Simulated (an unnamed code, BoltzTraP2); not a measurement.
## Carriers in O

How do electrons and holes move in O? Find the band edges, their curvature and the transport coefficients against doping.

Program: the unnamed code. Level of theory: DFT LDA, scalar-relativistic, plane waves, PAW. Results are calculated unless marked as measured.

## (1) The structure

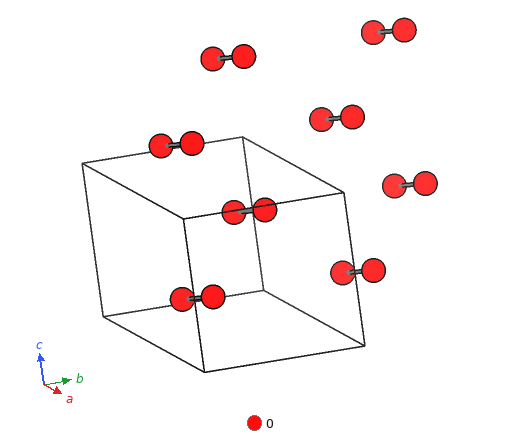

Start, viewed slightly off an axis; oxygen red. 1×2×2 cells are drawn.

## (2) A first look on a coarse mesh

A coarse mesh with broad smearing shows cheaply whether there is a gap and how far the cell is from rest. The later settings follow from it.

Input file input.yaml:

```yaml
crystal:
  lattice:
    - [3.892258, 0.0, 0.0]
    - [0.0, 3.789457, 0.0]
    - [-0.996656, 0.0, 2.953415]
  atoms:
    - { symbol: O, position: [0.332966, 0.694123, 0.681295] }
    - { symbol: O, position: [0.667034, 0.694123, 0.818705] }
    - { symbol: O, position: [0.667034, 0.305877, 0.318705] }
    - { symbol: O, position: [0.332966, 0.305877, 0.181295] }
kpoints:
  mp_grid: { grid: [6, 6, 6] }
hamiltonian:
  xc: lda
scf:
  occupations: { method: gaussian, width: 0.1 }
output:
  forces: true
  stress: true
  eigenvalues: true
```

Command:

```console
> dft run input.yaml --threads 2 --pin off --max-ram 5120MiB --backend cpu --events-out ev --progress --plain --runs-dir out
```

Numbers of over 12 decimals in the logs are rounded to 6 here.

The log of the run:

```text
Engine: dft, aarch64-unknown-linux-gnu
Pseudopotentials: kind: paw
Pseudopotential: O, paw, valence charge 6, recommended cutoff 420 eV (normal), O.paw
Functional definition: SPW92
  exchange = slater_x
  correlation = pw_c
Crystal: 4 atoms, lattice volume = 43.562 Å³
Basis set: ecut = 420 eV, 857 PW (Γ)
Bands: 16, of which v1, the nominal top of the filled ones, is band 12 counted from 1 (11 counted from 0)
Symmetry: 4 space group operations
Space group: P2/c (ITA 13), of the structure as read, at distance tolerance 3.5e-5 Å
k-points: 80 of 216
Non-local potential: O, projectors of the file, l = 0: 2, l = 1: 2, l = 2: 1
PAW form: soft (Blöchl's): semilocal exchange-correlation on the pseudo side does not see the compensation charge
PAW frozen core: O, regenerated for the run's functional, and the local potential with it (the file was generated under x = pbe(κ = 0.804, μ = 0.219515), c = pbe(β = 0.066725))
PAW one-centre angular grid: O, 110 points (default); XC on 64 Gauss nodes
Initial density: superposition of atomic densities (neutral atoms: chi_scale 0, normalization atom), corrected by the library's trained network
Initial wavefunctions: pseudopotential atomic-orbital guess
Functional: x = slater, c = lda
SCF iter   1: F=—  HF=-2210.758027 eV  |F-HF|=—  |Δ(HF+E_count)|=         —  Δρ=2.50e-2  dr2=1.36e-1  ethr=1.77e-3  ⟨swp⟩=4.9  Hψ=5742  notcnv=0
preconditioner: auto → none  [insulator: Δε(μ)=0.437 eV  Ē_g=15.347 eV  σ=0.100 eV  W_gap=1.00  n_scr=12 (ndim 8)  ℏωp=27.6 eV  f_vac=0.074  D(μ)=0.00/eV (n_scr^D=0)  ε∞_Penn≈4.2]
SCF iter   2: F=—  HF=-2210.709834 eV  |F-HF|=—  |Δ(HF+E_count)|=   4.82e-2  Δρ=6.54e-3  dr2=6.22e-3  ethr=5.66e-4  ⟨swp⟩=2.6  Hψ=3059  notcnv=0
SCF iter   3: F=—  HF=-2210.708288 eV  |F-HF|=—  |Δ(HF+E_count)|=   1.55e-3  Δρ=2.24e-3  dr2=6.42e-4  ethr=2.59e-5  ⟨swp⟩=2.0  Hψ=2047  notcnv=0
SCF iter   4: F=—  HF=-2210.708194 eV  |F-HF|=—  |Δ(HF+E_count)|=   9.41e-5  Δρ=2.35e-4  dr2=7.21e-6  ethr=2.68e-6  ⟨swp⟩=2.0  Hψ=2181  notcnv=0
SCF iter   5: F=—  HF=-2210.708196 eV  |F-HF|=—  |Δ(HF+E_count)|=   1.44e-6  Δρ=4.28e-5  dr2=2.42e-7  ethr=3.01e-8  ⟨swp⟩=2.0  Hψ=2004  notcnv=0
SCF iter   6: F=-2210.708196 eV  HF=-2210.708196 eV  |F-HF|=4.38e-10  |Δ(HF+E_count)|=   5.42e-8  Δρ=3.90e-6  dr2=2.23e-9  ethr=4.17e-10  ⟨swp⟩=4.0  Hψ=4207  notcnv=0
SCF 1 converged in 6 iterations: F = -2210.708196 eV  dr2 = 2.23e-9
  greatest PAW one-centre occupation: 0.882 electrons in one spin orbital (limit 2), on the O atom at site 3 (counted from 0), in its partial waves of l = 0
SCF converged after 6 iterations
Free energy (F): -2210.708196 eV
Harris-Foulkes:  -2210.708196 eV  (|F-HF|=4.38e-10)
Internal energy: -2210.708189 eV  (E = F + TS)
E sigma→0 (E₀):  -2210.708193 eV
Entropy (-TS):   -0.000007 eV (-0.002 meV/atom)
Fermi energy:    2.357953 eV
--- Per-component energies (eV) ---
  E_band       = -186.666960
  E_kinetic    = 678.939902
  E_local      = -1704.051923  (includes V_loc(G=0)·N_el)
  E_nonlocal   = 199.998576
  E_hartree    = 570.741217
  E_xc         = -281.918934
  E_vxc        = -362.251301  (∫ρ·V_xc dr)
  E_paw        = -582.874540  (= ΣΔE_a)
  E_vpaw       = -140.793830  (= ΣTr[D̂ρ^β])
  E_aug_tail   = 0.009189  (compensation charges beyond the density's cutoff)
  E_ewald      = -1091.939362
  E_core_change = 0.387686  (= ΣΔE_core)
  E_smearing   = -0.000007  (= −TS)
  E_closure    = 0.000000  (closes the sum)
  Σ components = -2210.708196   (vs F -2210.708196, Δ=0.00e0)
--- Forces (eV/Å), atoms counted from 1 ---
  atom   1  O      2.19396328    -0.35921582     0.85850830
  atom   2  O     -2.19396328    -0.35921582    -0.85850830
  atom   3  O     -2.19396328     0.35921582    -0.85850830
  atom   4  O      2.19396328     0.35921582     0.85850830
  max |Σ_I F_I| component: 1.11e-16 eV/Å
--- Stress (GPa, compression-positive) ---
      -18.379143       0.000000      -5.692491
        0.000000      -3.732131      -0.000000
       -5.692491      -0.000000      -8.057379
  P = ⅓ Tr σ = -10.0562 GPa (-100.562 kbar)
--- Band table (eV; the first three rows and the last of 80) ---
  k-point 0: bands = [... 8 lower, -2.3006, -2.2389, 1.2610, 1.4775, 3.7734, 3.8407, 11.3880, 12.5771]
  k-point 1: bands = [... 8 lower, -2.4918, -2.3019, 1.1964, 1.4874, 3.6920, 3.7718, 11.6800, 12.4686]
  k-point 2: bands = [... 8 lower, -2.8843, -2.5003, 1.1695, 1.4518, 3.4669, 3.6662, 11.6456, 11.9484]
  k-point 79: bands = [... 8 lower, -1.8549, -1.8549, 0.3806, 0.3806, 4.2409, 4.2409, 11.2099, 11.2099]
```

The job ended after 1.1 s (2 threads of Arm Neoverse V2, shared host; peak memory 0.3 GiB).

A gap read on the k-mesh alone can miss the band edges.

Numbers from this step:

```yaml
free_energy: -2210.7082 eV
pressure: -10.06 GPa
energy_per_atom: -552.6770 eV
volume_per_atom: 10.89 Å³
vbm_k: 0, -0.5, 0
cbm_k: -0.5, -0.5, 0
gap_on_the_ground_state_mesh: 0.4250 eV
direct_gap_on_the_ground_state_mesh: 0.5997 eV
```

Force by atom:

```
atom  x (eV/Å)  y (eV/Å)  z (eV/Å)  size
  O1      2.19     -0.36      0.86  2.38
  O2     -2.19     -0.36     -0.86  2.38
  O3     -2.19      0.36     -0.86  2.38
  O4      2.19      0.36      0.86  2.38
```

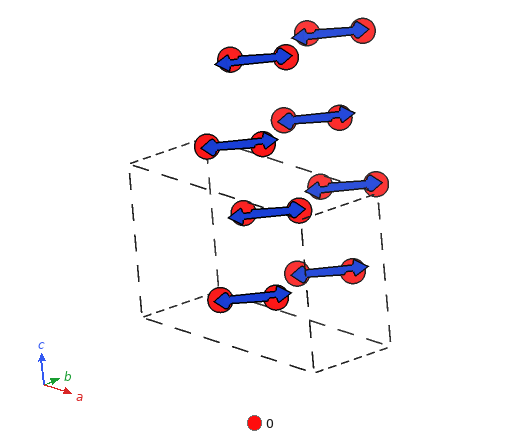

Force as arrows, the longest 2.38 eV/Å. 1×2×2 cells are drawn.

The cell starts stretched (-10.1 GPa), and the mesh shows a gap of 0.42 eV.

## (3) Rough relaxation

The start is far from rest, so a rough relaxation on the coarse mesh comes first.

Changes to input.yaml since step 2:

```diff
@@ -20 +20,6 @@
   eigenvalues: true
+relax:
+  adjacent_minimum: "off"
+  f_tol: 0.05
+  max_steps: 80
+  cell: { stress_tol: 0.5 }
```

The log of the run:

```text
[...]
Crystal: 4 atoms, lattice volume = 43.562 Å³
Basis set: ecut = 420 eV, 857 PW (Γ)
Bands: 16, of which v1, the nominal top of the filled ones, is band 12 counted from 1 (11 counted from 0)
Symmetry: 4 space group operations
[...]
k-points: 80 of 216
[...]
SCF iter   1: F=—  HF=-2210.758027 eV  |F-HF|=—  |Δ(HF+E_count)|=         —  Δρ=2.50e-2  dr2=1.36e-1  ethr=1.77e-3  ⟨swp⟩=4.9  Hψ=5742  notcnv=0
[...]
SCF iter   6: F=-2210.708196 eV  HF=-2210.708196 eV  |F-HF|=4.37e-10  |Δ(HF+E_count)|=   5.41e-8  Δρ=3.90e-6  dr2=2.23e-9  ethr=4.17e-10  ⟨swp⟩=4.0  Hψ=4209  notcnv=0
SCF 1 converged in 6 iterations: F = -2210.708196 eV  dr2 = 2.23e-9
[...]
relax step   1: F+E_penalty+E_count = -2210.70819580 eV  Δ(F+E_penalty+E_count) = +0.000e0 eV  max|allowed force component| = 2.194e0 eV/Å  Δτ_max = 0.0000 Å  P = -10.056 GPa  Ω = 43.562 Å³  (6 SCF iters, dr2 threshold 1.00e-7 eV, accepted)
Crystal: 4 atoms, lattice volume = 42.838 Å³
Basis set: ecut = 420 eV, 831 PW (Γ)
[...]
iter 1 solved again at ethr=8.95e-5 eV; its pass at ethr=3.10e-3 eV (dr2=2.15e-2 eV) is discarded
[...]
SCF iter   5: F=-2210.835333 eV  HF=-2210.835333 eV  |F-HF|=3.71e-9  |Δ(HF+E_count)|=   5.29e-7  Δρ=1.80e-5  dr2=4.25e-8  ethr=1.67e-9  ⟨swp⟩=5.5  Hψ=5878  notcnv=0
SCF 2 converged in 5 iterations: F = -2210.835333 eV  dr2 = 4.25e-8
[...]
relax step   2: F+E_penalty+E_count = -2210.83533298 eV  Δ(F+E_penalty+E_count) = -1.271e-1 eV  max|allowed force component| = 8.827e-1 eV/Å  Δτ_max = 0.0256 Å  P = -3.331 GPa  Ω = 42.838 Å³  energy of the carried Pulay correction = +7.729e-3 eV  (5 SCF iters, dr2 threshold 4.00e-7 eV, accepted)
Crystal: 4 atoms, lattice volume = 42.827 Å³
Basis set: ecut = 420 eV, 835 PW (Γ)
[...]
SCF iter   5: F=-2210.842285 eV  HF=-2210.842285 eV  |F-HF|=2.07e-8  |Δ(HF+E_count)|=   4.03e-7  Δρ=1.75e-5  dr2=5.56e-8  ethr=1.67e-9  ⟨swp⟩=5.8  Hψ=6061  notcnv=0
SCF 3 converged in 5 iterations: F = -2210.842285 eV  dr2 = 5.56e-8
[...]
relax step   3: F+E_penalty+E_count = -2210.84228525 eV  Δ(F+E_penalty+E_count) = -6.952e-3 eV  max|allowed force component| = 6.314e-1 eV/Å  Δτ_max = 0.0390 Å  P = +2.585 GPa  Ω = 42.827 Å³  energy of the carried Pulay correction = +7.848e-3 eV  (5 SCF iters, dr2 threshold 4.00e-7 eV, accepted)
[...]
relax step   4: F+E_penalty+E_count = -2210.85672331 eV  Δ(F+E_penalty+E_count) = -1.444e-2 eV  max|allowed force component| = 7.079e-3 eV/Å  Δτ_max = 0.0175 Å  P = -0.046 GPa  Ω = 42.943 Å³  energy of the carried Pulay correction = +6.597e-3 eV  (4 SCF iters, dr2 threshold 4.00e-7 eV, accepted)
[...]
relax step   5: F+E_penalty+E_count = -2210.85259966 eV  Δ(F+E_penalty+E_count) = +4.124e-3 eV  max|allowed force component| = 9.490e-3 eV/Å  Δτ_max = 0.0000 Å  P = -0.268 GPa  Ω = 42.943 Å³  stress off target by 8.87e-1 GPa  SCF on the basis re-selected at this cell (its energy is not comparable with the rows above)  (4 SCF iters)
[...]
relax step   6: F+E_penalty+E_count = -2210.85537304 eV  Δ(F+E_penalty+E_count) = -2.773e-3 eV  max|allowed force component| = 3.502e-2 eV/Å  Δτ_max = 0.0035 Å  P = +0.084 GPa  Ω = 42.816 Å³  energy of the carried Pulay correction = +1.055e-3 eV  (4 SCF iters, dr2 threshold 4.00e-7 eV, accepted)
[...]
SCF iter   3: F=-2210.854722 eV  HF=-2210.854722 eV  |F-HF|=6.42e-10  |Δ(HF+E_count)|=   4.29e-7  Δρ=3.95e-6  dr2=1.88e-9  ethr=1.67e-11  ⟨swp⟩=4.0  Hψ=5284  notcnv=0
SCF 7 converged in 3 iterations: F = -2210.854722 eV  dr2 = 1.88e-9
relax step   7: F+E_penalty+E_count = -2210.85472195 eV  Δ(F+E_penalty+E_count) = +6.511e-4 eV  max|allowed force component| = 3.488e-2 eV/Å  Δτ_max = 0.0000 Å  P = +0.052 GPa  Ω = 42.816 Å³  stress off target by 3.97e-1 GPa  SCF on the basis re-selected at this cell (its energy is not comparable with the rows above)  (3 SCF iters)
[...]
SCF converged after 3 iterations
Free energy (F): -2210.854722 eV
[...]
Internal energy: -2210.854722 eV  (E = F + TS)
E sigma→0 (E₀):  -2210.854722 eV
Fermi energy:    2.821318 eV
[...]
--- Forces (eV/Å), atoms counted from 1 ---
  atom   1  O     -0.03487524     0.00336089    -0.02159017
  atom   2  O      0.03487524     0.00336089     0.02159017
  atom   3  O      0.03487524    -0.00336089     0.02159017
  atom   4  O     -0.03487524    -0.00336089    -0.02159017
  max |Σ_I F_I| component: 6.94e-18 eV/Å
--- Stress (GPa, compression-positive) ---
        0.167222       0.000000       0.079455
        0.000000       0.373692      -0.000000
        0.079442      -0.000000      -0.386317
  P = ⅓ Tr σ = 0.0515 GPa (0.515 kbar)
--- Band table (eV; the first three rows and the last of 80) ---
  k-point 0: bands = [... 8 lower, -2.2618, -2.2291, 1.7028, 1.7170, 4.3834, 4.4797, 11.5269, 13.9111]
  k-point 1: bands = [... 8 lower, -2.5241, -2.1726, 1.5188, 1.7033, 4.2968, 4.4509, 11.9502, 13.7263]
  k-point 2: bands = [... 8 lower, -2.8685, -2.3280, 1.3078, 1.6146, 4.0552, 4.3889, 12.3554, 13.2003]
  k-point 79: bands = [... 8 lower, -1.8562, -1.8562, 0.6010, 0.6010, 4.8583, 4.8583, 12.4172, 12.4172]
--- Relaxed structure (5 steps of the walk, 5 accepted, 2 SCFs on fresh bases) ---
  F+E_penalty+E_count = -2210.85472195 eV   max|allowed force component| = 3.488e-2 eV/Å   (the final SCF, on the basis selected at the relaxed cell)
  cell:  # Å, volume = 42.8162 Å³
    - [3.956178, 0, 0.040345]
    - [0, 3.846966, 0]
    - [-0.982410, 0, 2.803268]
  atoms:
    - { symbol: O, position: [0.340418, 0.686927, 0.681867] }
    - { symbol: O, position: [0.659582, 0.686927, 0.818133] }
    - { symbol: O, position: [0.659582, 0.313073, 0.318133] }
    - { symbol: O, position: [0.340418, 0.313073, 0.181867] }
```

Wall time 8.4 s (2 threads); peak memory 0.32 GiB.

The steps of the relaxation:

```
step  energy less that of the first step (eV)  largest force component (eV/Å)  pressure (GPa)  volume (Å³)
   1                                   0.0000                          2.1940          -10.06        43.56
   2                                  -0.1271                          0.8827           -3.33        42.84
   3                                  -0.1341                          0.6314            2.59        42.83
   4                                  -0.1485                          0.0071           -0.05        42.94
  5*                                  -0.1444                          0.0095           -0.27        42.94
   6                                  -0.1472                          0.0350            0.08        42.82
  7*                                  -0.1465                          0.0349            0.05        42.82
```

Relaxation steps marked * repeat the geometry before them on a plane-wave basis chosen anew for their cell, so energy and pressure can jump there.

The run keeps the 4 symmetry operations that it works with, so distortions that break them were not tested.

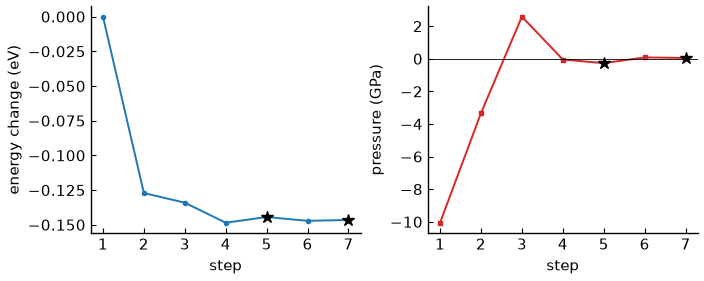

Energy and pressure along the relaxation. Stars mark steps on a basis chosen anew.

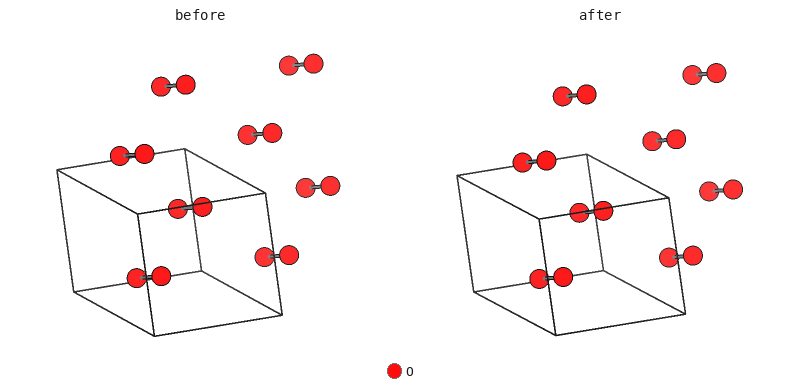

Before and after, at one scale.

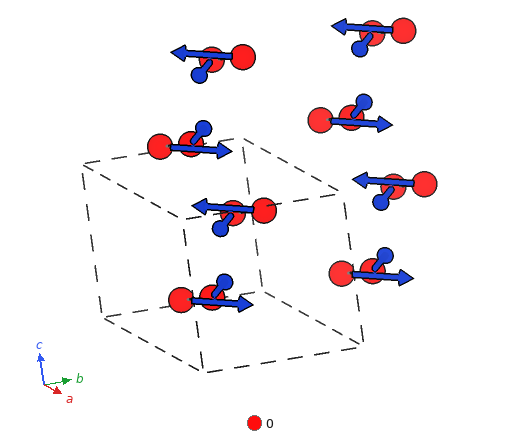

Displacements in the relaxation, exaggerated, measured against the changing cell; the longest in the cell stands for 0.04 Å. 1×2×2 cells are drawn.

```
     cell as run  before   after  change
           a (Å)   3.892   3.956  +1.6 %
           b (Å)   3.789   3.847  +1.5 %
           c (Å)   3.117   2.970  -4.7 %
           β (°)  108.65  108.73  +0.1 %
volume (Å³/atom)   10.89   10.70  -1.7 %
```

The atoms that moved most (Å, as changes of fractional coordinates times the final cell):

```
atom      dx      dy      dz  length
  O3  -0.029   0.028  -0.002   0.040
  O4   0.029   0.028   0.002   0.040
  O1   0.029  -0.028   0.002   0.040
  O2  -0.029  -0.028  -0.002   0.040
```

The relaxed structure:

```xyz
4
Lattice="3.9562 0.0000 0.0403 0.0000 3.8470 0.0000 -0.9824 0.0000 2.8033" Properties=species:S:1:pos:R:3 pbc="T T T"
O     0.6769    2.6426    1.9252
O     1.8057    2.6426    2.3201
O     2.2969    1.2044    0.9184
O     1.1681    1.2044    0.5236
```

This step gave:

| Property | Result |
| --- | --- |
| free energy | -2210.8547 eV |
| pressure | 0.05153 GPa |
| energy per atom | -552.7137 eV |
| volume per atom | 10.70 Å³ |
| gap on the ground-state mesh | 0.7639 eV |
| direct gap on the ground-state mesh | 0.9074 eV |

The relaxation ends with a largest force component of 0.035 eV/Å and a pressure of 0.05 GPa.

[end of part 1 of 5]

[Launcher and loader lines and one remark on files are left out of these logs.]

[Logs are printed without paths, hosts, clocks, repeated set-up lines and the standing remarks that a program may print on its own settings, such as how far it seeks lower states.]

[Hosts, paths, dates, database ids (printed as entryN), source tags and the programs' standing remarks are cut or masked in the printed files.]
